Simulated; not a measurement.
## MgO (Fm-3m): birefringence under uniaxial strain

Cubic MgO (Fm-3m) is strained along the cube axis z = [001] with x and y held fixed, and the static electronic response is computed along x and z.

Cell: a, b, c = 2.982, 2.982, 2.982 Å (primitive vectors), 2 atoms.

Method: PBE, independent particles, k-mesh 10×10×10 with interpolation inside its cells, Gaussian parameter 0.1 eV.

Launch of the response step: `dft run input.yaml --threads 4 --pin off --max-ram 8192MiB --backend cpu --events-out ev --progress --plain --runs-dir out`. The series took 21 s in all, on 4 threads of Intel(R) Xeon(R) Platinum 8488C (Sapphire Rapids) (shared host).

```tsv
strain along z (%)	ε∞ along x	ε∞ along z	ε_z − ε_x
-2.0	3.2553	3.2073	-0.0480
-1.0	3.2587	3.2350	-0.0237
+0.0	3.2625	3.2625	+0.0000
+1.0	3.2667	3.2905	+0.0238
+2.0	?	?	?
+3.0	3.2751	3.3473	+0.0722
```

To first order the splitting is linear in the strain, ε_z − ε_x = −ε² (p₁₁ − p₁₂) · strain.

Working, on the rows shown:

| x = strain | y = ε_z − ε_x |
| --- | --- |
| -0.02 | -0.048 |
| -0.01 | -0.0237 |
| 0 | 0 |
| 0.01 | 0.0238 |
| 0.03 | 0.0722 |

Means: x̄ = 0.002, ȳ = 0.00486. Σ(x − x̄)(y − ȳ) = 0.003552, Σ(x − x̄)² = 0.00148. Slope = 0.003552 / 0.00148 = 2.4; intercept = ȳ − slope · x̄ = 5.9459e-05. The line misses the rows shown by at most 0.00026.

**Question.** What does the fit predict for the withheld row, and how well does it do?

**Answer.** At x = 0.02 the line gives y = 0.048065. The run gave +0.0482, so the interpolation is off by 0.00014, 0.1 % of the range in the table.

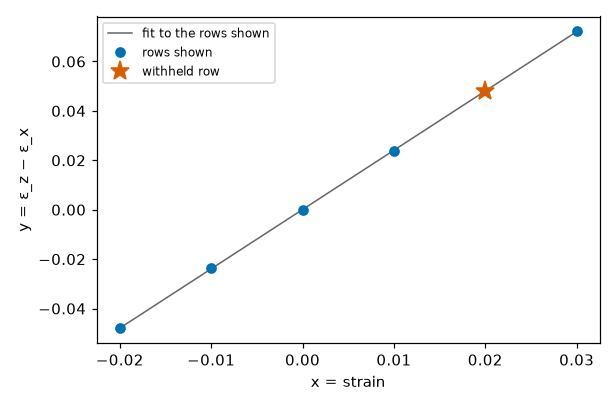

Between the rows on either side of x = 0 the slope is (0.0238 − -0.0237) / (0.01 − (-0.01)) = 2.375. So p₁₁ − p₁₂ = −2.37 / 3.26² = -0.223, and 1 % of strain gives n_z − n_x = +0.0066. These are long-wavelength values at fixed fractional positions; over small gaps they hang strongly on the gap. The cell comes from an older database entry, whose edges can be off by a per cent or so. Excitons are left out and so are local fields; PBE gaps are as a rule too small.

[Logs are printed without paths, hosts, clocks, repeated set-up lines and the standing remarks that a program may print on its own settings, such as how far it seeks lower states.]
